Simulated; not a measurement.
Consider NiSe2 (model structure).

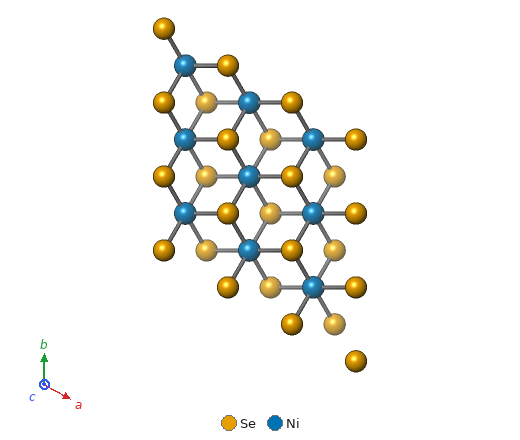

The structure (selenium orange, nickel blue). Bonds to atoms that aren't drawn are left out. 3×3×1 cells are drawn. Some periodic images of atoms are drawn too.

The cell holds 3 atoms: 2 Se and 1 Ni. Its edges and angles: a = 3.535 Å, b = 3.535 Å, c = 17.490 Å, α = 90.0°, β = 90.0°, γ = 120.0°. All Pt replaced by Ni in a single layer of PtSe2. Vacuum lies along c.

```xyz
3
Lattice="3.5350 0.0000 0.0000 -1.7675 3.0614 0.0000 0.0000 0.0000 17.4900" Properties=species:S:1:pos:R:3
Se    0.0000    0.0000    9.9891
Se    1.7675    1.0205    7.5009
Ni    0.0000    2.0409    8.7450
```

Computed with an electronic-structure code: DFT, r2SCAN, plane-wave PAW, default files, scalar-relativistic, independent-particle optical response without local fields. Run with response mesh 15×15×1, line width 0.1 eV, cutoff 500 eV, Gaussian occupations, smearing width 0.02 eV, geometry relaxed. Values taken over the cell's volume include its vacuum. Excitons and phonon-assisted transitions are missing, and so are local fields; r2SCAN gaps are as a rule too small, which pulls the onset down and the polarisability up.

Q: What does the calculation give for the Im polarisability per area against photon energy?

Light drives vertical transitions, so the absorption sets in only above the least direct gap, 0.77 eV, apart from the broadening. The Im polarisability per area, E ∥ x or y has its highest peak at 1.2 eV. It passes 3 % of its top at 0.65 eV.

The Im polarisability per area, E ∥ x or y has structure finer than the step of the table below, so its rows give means over 1 eV, whole bins alone (the curve runs from 0 to 12 eV). Peaks (eV: height): 1.2: 27.1.

Table of Im polarisability per area, E ∥ x or y by photon energy; means over each step:

| photon energy (eV) | Im polarisability per area, E ∥ x or y (Å) |
| --- | --- |
| 1 | 16.4 |
| 2 | 8.82 |
| 3 | 4.99 |
| 4 | 2.52 |
| 5 | 1.51 |
| 6 | 0.943 |
| 7 | 1.95 |
| 8 | 2.34 |
| 9 | 1.48 |
| 10 | 1.62 |
| 11 | 1.92 |

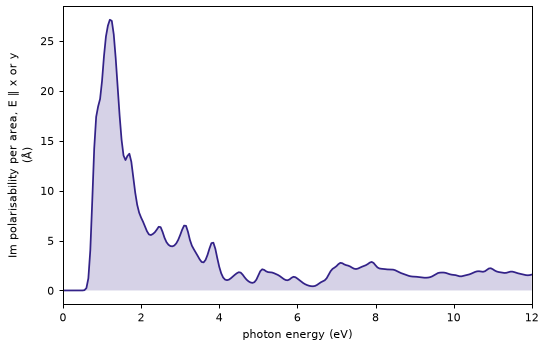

Im polarisability per area, E ∥ x or y, plotted against photon energy.

Run time: 60 s on 4 threads of Arm Neoverse V2, shared host (SCF and optical response, r2SCAN, NiSe2, 3 atoms, k-mesh 9×9×1, cutoff 500 eV, dense mesh 15×15×1).

[Logs are printed without paths, hosts, clocks, repeated set-up lines and the standing remarks that a program may print on its own settings, such as how far it seeks lower states.]

[Hosts, paths, dates, database ids (printed as entryN), source tags and the programs' standing remarks are cut or masked in the printed files.]
